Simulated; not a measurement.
Geometry relaxation, with input and output: Ti12S (part 1 of 2)

- system: Ti12S (slab, 13 atoms in the cell)
- method: DFT PBE, scalar-relativistic, plane waves, PAW, PAW set soft_1, no spin polarisation

The structure derives from an entry of the Crystallography Open Database. The input holds or restrains some coordinates. Forces given for the steps count only the free coordinates. Figures and captions count atoms from 1; the log counts them from 0 in places.

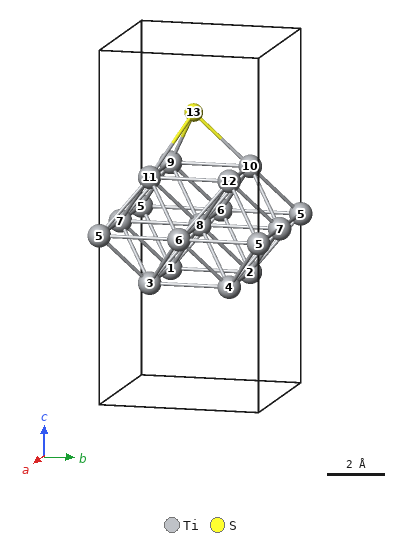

*The input geometry (ball-and-stick view of the cell of the calculation, with the vacuum cut short, seen slightly off an axis; atoms are numbered from 1 in the order of the input). An atom can appear more than once, as a periodic image.*

Near neighbours in the periodic cell (some may lie outside the picture): Ti has 8 Ti at 2.80 to 2.91 Å; Ti has 12 Ti at 2.80 to 2.91 Å; Ti has 1 S at 2.21 to 3.24 Å and 8 Ti at 2.80 to 2.91 Å; S has 3 Ti at 2.21 to 3.24 Å.

Input
```yaml
crystal:
  lattice:
    - [5.8150893847, 0.0, 0.0]
    - [0.0, 5.8150893847, 0.0]
    - [0.0, 0.0, 19.3059825527]
  atoms:
    - { symbol: Ti, position: [0.25, 0.25, 0.207189662] }
    - { symbol: Ti, position: [0.25, 0.75, 0.207189662] }
    - { symbol: Ti, position: [0.75, 0.25, 0.207189662] }
    - { symbol: Ti, position: [0.75, 0.75, 0.207189662] }
    - { symbol: Ti, position: [0.0, 0.0, 0.3057583567] }
    - { symbol: Ti, position: [0.0, 0.5, 0.3057583567] }
    - { symbol: Ti, position: [0.5, 0.0, 0.3057583567] }
    - { symbol: Ti, position: [0.5, 0.5, 0.3057583567] }
    - { symbol: Ti, position: [0.25, 0.25, 0.4043297217] }
    - { symbol: Ti, position: [0.25, 0.75, 0.4043297217] }
    - { symbol: Ti, position: [0.75, 0.25, 0.4043297217] }
    - { symbol: Ti, position: [0.75, 0.75, 0.4043297217] }
    - { symbol: S, position: [0.3333333333, 0.4166666667, 0.5042241284] }
basis:
  ecutwfc: 420
kpoints:
  mp_grid: { grid: [5, 5, 1] }
hamiltonian:
  xc: pbe
  pseudopotentials: { kind: paw, paw: { folder: soft_1 } }
scf:
  occupations: { method: gaussian, width: 0.1 }
output:
  forces: true
  eigenvalues: true
relax:
  adjacent_minimum: "off"
  f_tol: 0.025
  max_steps: 16
  constraints:
    - { sites: [0, 1, 2, 3, 4, 5, 6, 7, 8, 9, 10, 11] }
    - { sites: [12], fix: xy }
efield:
  axis: 3
  dipole_correction: true
  ramp_width: 0.04
```

Machine: 4 threads of Arm Neoverse V2, 24 GiB of memory available, shared host.

Launch command:
```bash
dft run input.yaml --threads 4 --pin off --max-ram 12288MiB --backend cpu --events-out ev --progress --plain --runs-dir out
```

Output
```
Engine: dft, aarch64-unknown-linux-gnu
Pseudopotentials: kind: paw
Pseudopotential: Ti, paw, valence charge 12, recommended cutoff 420 eV (normal), [file]
Pseudopotential: S, paw, valence charge 6, recommended cutoff 420 eV (normal), [file]
Functional definition: PBE
  parameter kappa = 0.804
  parameter beta = 0.06672455060314922
  exchange = pbe_x(kappa = kappa, mu = beta*pi^2/3)
  correlation = pbe_c(beta = beta)
Crystal: 13 atoms, lattice volume = 652.837 Å³
Basis set: ecut = 420 eV, 12829 PW (Γ), exchange–correlation on 80×80×270 points (8 copies of the dense FFT grid, shifted against one another)
Bands: 90, of which v1, the nominal top of the filled ones, is band 75 counted from 1 (74 counted from 0)
Symmetry: 1 space group operations
Space group: P1 (ITA 1), of the structure as read, at distance tolerance 8.7e-5 Å
k-points: 13 of 25 (time reversal used)
Non-local potential: Ti, projectors of the file, l = 0: 3, l = 1: 2, l = 2: 3, l = 3: 1
Non-local potential: S, projectors of the file, l = 0: 2, l = 1: 2, l = 2: 1
PAW form: soft (Blöchl's): semilocal exchange-correlation on the pseudo side does not see the compensation charge
PAW one-centre angular grid: Ti, 590 points (default); XC on 64 Gauss nodes
PAW one-centre angular grid: S, 110 points (default); XC on 64 Gauss nodes
Initial density: superposition of atomic densities (neutral atoms: chi_scale 0, normalization atom)
Initial wavefunctions: pseudopotential atomic-orbital guess
Functional: x = pbe(κ = 0.804, μ = 0.2195149727645171), c = pbe(β = 0.06672455060314922)
SCF iter   1: F=—  HF=-30909.249625 eV  |F-HF|=—  |Δ(HF+E_count)|=         —  Δρ=6.22e-2  dr2=1.54e2  ethr=3.10e-3  p=0.000 e·Å  D=4.89e-7 V/Å  ΔV_dip=-0.00 eV  dr2_dipole=1.25e0  V_vac-E_F(+/−)=8.20/8.20 eV  ⟨swp⟩=9.7  Hψ=5630  notcnv=0
efield: sawtooth ramp at fractional position 0.8357 (placed from the atoms, in the widest stretch of the axis that holds none; the zero of the levels goes with the place), width 0.0400; the density the first Hamiltonian is built on has a dipole p = 0.000 e·Å; the dipole correction subtracts the counter field D = 4.89e-7 V/Å, which shifts the + side's vacuum level by -0.00 eV against the − side's; the planar-averaged density in the ramp window peaks in size at 4.0e-7 e/Å³
preconditioner: auto → LDOS  [metal: Δε(μ)=0.036 eV  Ē_g=3.248 eV  σ=0.100 eV  W_gap=0.20  n_scr=92 (ndim 8)  ℏωp=10.7 eV  f_vac=0.544  D(μ)=10.06/eV (n_scr^D=58)  β→1.0]
SCF iter   2: F=—  HF=-30920.220731 eV  |F-HF|=—  |Δ(HF+E_count)|=    1.10e1  Δρ=9.48e-2  dr2=5.27e2  ethr=3.10e-3  p=-0.861 e·Å  D=-2.39e-1 V/Å  ΔV_dip=4.61 eV  dr2_dipole=1.08e2  V_vac-E_F(+/−)=3.60/-1.01 eV  ⟨swp⟩=15.1  Hψ=8709  notcnv=0  defer=87  recentre
SCF iter   3: F=—  HF=-30894.683703 eV  |F-HF|=—  |Δ(HF+E_count)|=    2.55e1  Δρ=1.75e-2  dr2=1.58e1  ethr=3.10e-3  p=-0.239 e·Å  D=-6.62e-2 V/Å  ΔV_dip=1.28 eV  dr2_dipole=5.00e-1  V_vac-E_F(+/−)=6.48/5.22 eV  ⟨swp⟩=9.8  Hψ=5144  notcnv=0  defer=36
SCF iter   4: F=—  HF=-30893.136601 eV  |F-HF|=—  |Δ(HF+E_count)|=    1.55e0  Δρ=7.76e-3  dr2=2.90e0  ethr=3.10e-3  p=-0.056 e·Å  D=-1.55e-2 V/Å  ΔV_dip=0.30 eV  dr2_dipole=9.75e-1  V_vac-E_F(+/−)=5.22/4.91 eV  ⟨swp⟩=7.1  Hψ=2398  notcnv=0  defer=41
SCF iter   5: F=—  HF=-30893.088499 eV  |F-HF|=—  |Δ(HF+E_count)|=   4.81e-2  Δρ=4.59e-3  dr2=1.32e0  ethr=1.93e-3  p=-0.165 e·Å  D=-4.57e-2 V/Å  ΔV_dip=0.88 eV  dr2_dipole=4.04e-1  V_vac-E_F(+/−)=4.83/3.95 eV  ⟨swp⟩=3.3  Hψ=1592  notcnv=0  defer=42
SCF iter   6: F=—  HF=-30893.064385 eV  |F-HF|=—  |Δ(HF+E_count)|=   2.41e-2  Δρ=2.25e-3  dr2=8.70e-2  ethr=8.83e-4  p=-0.203 e·Å  D=-5.63e-2 V/Å  ΔV_dip=1.09 eV  dr2_dipole=1.48e-2  V_vac-E_F(+/−)=4.78/3.70 eV  ⟨swp⟩=4.2  Hψ=1931  notcnv=0  defer=42
SCF iter   7: F=—  HF=-30893.070666 eV  |F-HF|=—  |Δ(HF+E_count)|=   6.28e-3  Δρ=7.98e-4  dr2=2.49e-2  ethr=5.80e-5  p=-0.178 e·Å  D=-4.93e-2 V/Å  ΔV_dip=0.95 eV  dr2_dipole=7.63e-3  V_vac-E_F(+/−)=4.83/3.88 eV  ⟨swp⟩=2.2  Hψ=1682  notcnv=0  defer=39
SCF iter   8: F=—  HF=-30893.079492 eV  |F-HF|=—  |Δ(HF+E_count)|=   8.83e-3  Δρ=5.76e-4  dr2=7.78e-3  ethr=1.66e-5  p=-0.155 e·Å  D=-4.30e-2 V/Å  ΔV_dip=0.83 eV  dr2_dipole=5.30e-4  V_vac-E_F(+/−)=4.85/4.02 eV  ⟨swp⟩=2.2  Hψ=1497  notcnv=0  defer=39
SCF iter   9: F=—  HF=-30893.080036 eV  |F-HF|=—  |Δ(HF+E_count)|=   5.43e-4  Δρ=2.53e-4  dr2=2.49e-3  ethr=5.19e-6  p=-0.162 e·Å  D=-4.50e-2 V/Å  ΔV_dip=0.87 eV  dr2_dipole=2.53e-4  V_vac-E_F(+/−)=4.84/3.97 eV  ⟨swp⟩=2.0  Hψ=1423  notcnv=0  defer=39
SCF iter  10: F=—  HF=-30893.080917 eV  |F-HF|=—  |Δ(HF+E_count)|=   8.81e-4  Δρ=2.69e-4  dr2=1.46e-3  ethr=1.66e-6  p=-0.180 e·Å  D=-4.98e-2 V/Å  ΔV_dip=0.96 eV  dr2_dipole=1.40e-4  V_vac-E_F(+/−)=4.82/3.86 eV  ⟨swp⟩=2.6  Hψ=1487  notcnv=0  defer=39
SCF iter  11: F=—  HF=-30893.080939 eV  |F-HF|=—  |Δ(HF+E_count)|=   2.24e-5  Δρ=9.63e-5  dr2=1.63e-4  ethr=9.74e-7  p=-0.184 e·Å  D=-5.11e-2 V/Å  ΔV_dip=0.99 eV  dr2_dipole=3.58e-5  V_vac-E_F(+/−)=4.82/3.84 eV  ⟨swp⟩=2.1  Hψ=1430  notcnv=0  defer=39
SCF iter  12: F=—  HF=-30893.080982 eV  |F-HF|=—  |Δ(HF+E_count)|=   4.32e-5  Δρ=3.93e-5  dr2=1.77e-5  ethr=1.09e-7  p=-0.187 e·Å  D=-5.18e-2 V/Å  ΔV_dip=1.00 eV  dr2_dipole=9.69e-9  V_vac-E_F(+/−)=4.82/3.82 eV  ⟨swp⟩=2.8  Hψ=1529  notcnv=0  defer=39
SCF iter  13: F=-30893.081000 eV  HF=-30893.081001 eV  |F-HF|=1.09e-6  |Δ(HF+E_count)|=   1.89e-5  Δρ=2.30e-5  dr2=7.29e-6  ethr=1.04e-8  p=-0.187 e·Å  D=-5.19e-2 V/Å  ΔV_dip=1.00 eV  dr2_dipole=8.04e-7  V_vac-E_F(+/−)=4.82/3.82 eV  ⟨swp⟩=25.1  Hψ=7066  notcnv=0
WARN: efield: at this solve's end the planar-averaged density reaches 1.08e-5 e/Å³ inside the ramp window [0.7839, 0.9275] (bound 1e-5 e/Å³); the window's nearer edge stands 5.40 Å from this solve's nearest atom along the axis. Its work functions, free energy, forces, stress, dipole, levels and responses can be off, and this figure does not tell by how much. A short vacuum, a low `basis.ecutwfc` or `basis.ecutrho_ratio` and negative occupations (`scf.occupations.method`) can put density there. See the manual's quickstart, § The vacuum guard
SCF 1 converged in 13 iterations: F = -30893.081000 eV  dr2 = 7.29e-6
  greatest PAW one-centre occupation: 0.999 electrons in one spin orbital (limit 2), on the Ti atom at site 4 (counted from 0), in its partial waves of l = 0
relax step   1: F+E_penalty+E_count = -30893.08100006 eV  Δ(F+E_penalty+E_count) = +0.000e0 eV  max|allowed force component| = 5.951e-2 eV/Å  Δτ_max = 0.0000 Å  (13 SCF iters, dr2 threshold 1.56e-5 eV, accepted)
Initial density: handed on by an earlier stage of this run
Initial wavefunctions: those handed on with the density
iter 1 solved again at ethr=1.71e-7 eV; its pass at ethr=3.10e-3 eV (dr2=2.56e-4 eV) is discarded
SCF iter   1: F=—  HF=-30893.080931 eV  |F-HF|=—  |Δ(HF+E_count)|=         —  Δρ=1.28e-4  dr2=2.65e-4  ethr=1.71e-7  p=-0.187 e·Å  D=-5.19e-2 V/Å  ΔV_dip=1.00 eV  dr2_dipole=1.37e-6  V_vac-E_F(+/−)=4.82/3.82 eV  ⟨swp⟩=2.0  Hψ=3124  notcnv=0
efield: sawtooth ramp at fractional position 0.8357 (handed on by an earlier solve), width 0.0400; the density the first Hamiltonian is built on has a dipole p = -0.187 e·Å; the dipole correction subtracts the counter field D = -5.19e-2 V/Å, which shifts the + side's vacuum level by +1.00 eV against the − side's; the planar-averaged density in the ramp window peaks in size at 9.5e-6 e/Å³
preconditioner: auto → LDOS  [metal: Δε(μ)=0.006 eV  Ē_g=2.723 eV  σ=0.100 eV  W_gap=0.03  n_scr=92 (ndim 8)  ℏωp=10.7 eV  f_vac=0.564  D(μ)=29.17/eV (n_scr^D=260)  β→1.0]
SCF iter   2: F=—  HF=-30893.080913 eV  |F-HF|=—  |Δ(HF+E_count)|=   1.75e-5  Δρ=8.19e-5  dr2=9.19e-5  ethr=1.71e-7  p=-0.189 e·Å  D=-5.24e-2 V/Å  ΔV_dip=1.01 eV  dr2_dipole=5.35e-6  V_vac-E_F(+/−)=4.83/3.82 eV  ⟨swp⟩=3.0  Hψ=1559  notcnv=0
SCF iter   3: F=—  HF=-30893.081143 eV  |F-HF|=—  |Δ(HF+E_count)|=   2.30e-4  Δρ=2.39e-5  dr2=1.20e-5  ethr=6.13e-8  p=-0.189 e·Å  D=-5.23e-2 V/Å  ΔV_dip=1.01 eV  dr2_dipole=8.88e-7  V_vac-E_F(+/−)=4.83/3.82 eV  ⟨swp⟩=3.0  Hψ=1652  notcnv=0
SCF iter   4: F=—  HF=-30893.081143 eV  |F-HF|=—  |Δ(HF+E_count)|=   2.19e-7  Δρ=9.08e-6  dr2=2.80e-6  ethr=8.02e-9  p=-0.189 e·Å  D=-5.23e-2 V/Å  ΔV_dip=1.01 eV  dr2_dipole=5.38e-7  V_vac-E_F(+/−)=4.83/3.82 eV  ⟨swp⟩=2.0  Hψ=1520  notcnv=0
SCF iter   5: F=—  HF=-30893.081143 eV  |F-HF|=—  |Δ(HF+E_count)|=   3.12e-7  Δρ=7.01e-6  dr2=7.44e-7  ethr=1.87e-9  p=-0.189 e·Å  D=-5.23e-2 V/Å  ΔV_dip=1.01 eV  dr2_dipole=8.78e-8  V_vac-E_F(+/−)=4.83/3.82 eV  ⟨swp⟩=2.0  Hψ=1449  notcnv=0
SCF iter   6: F=-30893.081143 eV  HF=-30893.081143 eV  |F-HF|=4.13e-8  |Δ(HF+E_count)|=   7.89e-9  Δρ=2.03e-6  dr2=7.45e-8  ethr=6.67e-11  p=-0.189 e·Å  D=-5.23e-2 V/Å  ΔV_dip=1.01 eV  dr2_dipole=5.40e-9  V_vac-E_F(+/−)=4.83/3.82 eV  ⟨swp⟩=9.3  Hψ=4956  notcnv=0
WARN: efield: at this solve's end the planar-averaged density reaches 1.09e-5 e/Å³ inside the ramp window [0.7839, 0.9275] (bound 1e-5 e/Å³); the window's nearer edge stands 5.40 Å from this solve's nearest atom along the axis. Its work functions, free energy, forces, stress, dipole, levels and responses can be off, and this figure does not tell by how much. A short vacuum, a low `basis.ecutwfc` or `basis.ecutrho_ratio` and negative occupations (`scf.occupations.method`) can put density there. See the manual's quickstart, § The vacuum guard
SCF 2 converged in 6 iterations: F = -30893.081143 eV  dr2 = 7.45e-8
relax step   2: F+E_penalty+E_count = -30893.08114314 eV  Δ(F+E_penalty+E_count) = -1.431e-4 eV  max|allowed force component| = 6.035e-3 eV/Å  Δτ_max = 0.0042 Å  (6 SCF iters, accepted)
```

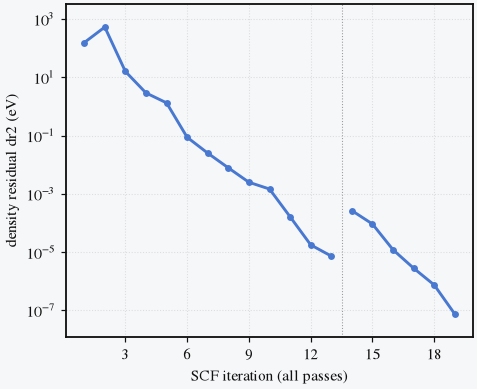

*Convergence of the self-consistent field: density residual dr2 against the SCF iteration. The dotted lines part the SCF passes of the relaxation: geometry steps, rejected trials and re-solves on a re-selected basis.*

The passes take 13 and 6 iterations.

```
SCF converged after 6 iterations
Free energy (F): -30893.081143 eV
Harris-Foulkes:  -30893.081143 eV  (|F-HF|=4.13e-8)
Internal energy: -30892.935287 eV  (E = F + TS)
E sigma→0 (E₀):  -30893.008215 eV
Entropy (-TS):   -0.145856 eV (-11.220 meV/atom)
Fermi energy:    1.716926 eV
Dipole field:    D = -0.052276 V/Å  (p = -0.188600 e·Å, saw-weighted, corrected)
Work function:   Φ+ = 4.8317 eV   Φ− = 3.8224 eV
Levels:          The Fermi level and band energies are counted from a zero that moves with the ramp; work functions are not
Vacuum region:   at the solve's end the planar-averaged density reaches 1.09e-5 e/Å³ inside the ramp window [0.7839, 0.9275] (bound 1e-5 e/Å³)
--- Per-component energies (eV) ---
  E_band       = -3573.597598
  E_kinetic    = 3478.654018
  E_local      = -102926.664594  (includes V_loc(G=0)·N_el)
  E_nonlocal   = 766.261622
  E_hartree    = 49517.679476
  E_xc         = -1476.016394
  E_vxc        = -1818.772170  (∫ρ·V_xc dr)
  E_paw        = -13117.964773  (= ΣΔE_a)
  E_vpaw       = -2102.095611  (= ΣTr[D̂ρ^β])
  E_aug_tail   = -0.000938  (compensation charges beyond the density's cutoff)
  E_efield     = 0.004930  (sawtooth field / dipole correction)
  E_vefield    = -6.348349  (∫n·V_field dr)
  E_ewald      = 32865.111367
  E_smearing   = -0.145856  (= −TS)
  E_closure    = -0.000000  (closes the sum)
  Σ components = -30893.081143   (vs F -30893.081143, Δ=0.00e0)
```
